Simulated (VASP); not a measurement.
# Neighbours in PtS₂, shell by shell

PtS₂ (space group P3̄m1, No. 164), a = 3.567 Å and c = 4.801 Å. The picture shows the structure after relaxing cell and atoms with PBEsol in VASP.

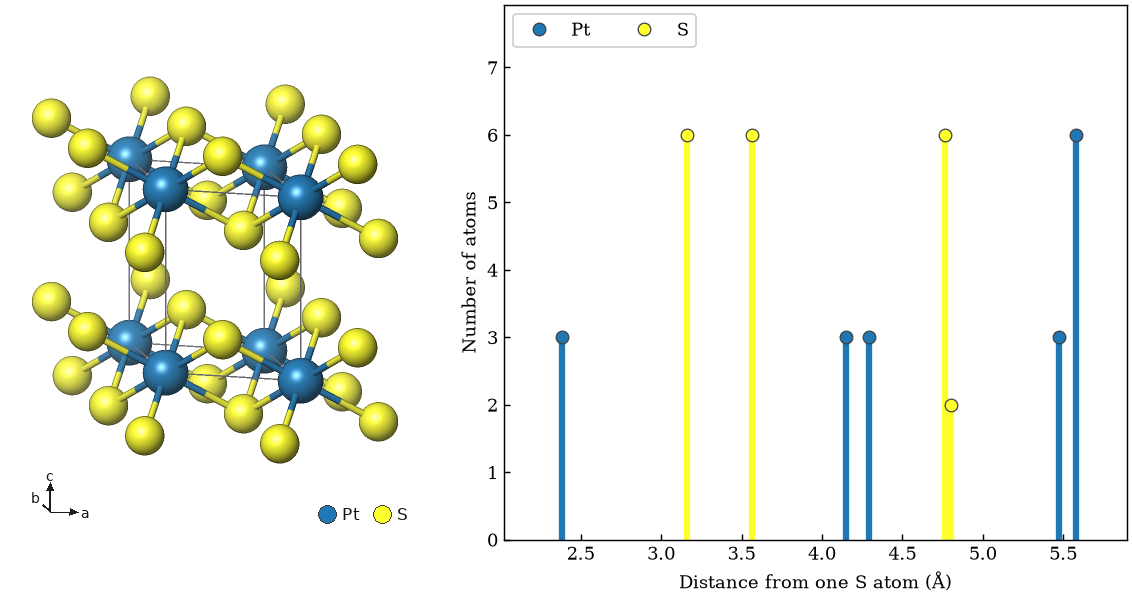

Counting outward from one S, the atoms come in shells: 3 Pt at 2.38 Å, 6 S at 3.16 Å, 6 S at 3.57 Å and 3 Pt at 4.15 Å. These are the distances at which a pair distribution function of the crystal peaks. The nearest other S atoms lie 3.16 Å away, 1.33 times as far as the first shell.

```
distance (Å)  element  atoms
       2.382       Pt      3
       3.163        S      6
       3.567        S      6
       4.151       Pt      3
       4.290       Pt      3
       4.768        S      6
       4.801        S      2
       5.474       Pt      3
       5.579       Pt      6
```

Run time: 3.1 min on 4 MPI ranks of AMD EPYC 9R45 (Zen 5), shared host (VASP, cell relaxation, PBEsol, PtS2, 3 atoms, k-mesh 9×9×4, cutoff 500 eV).
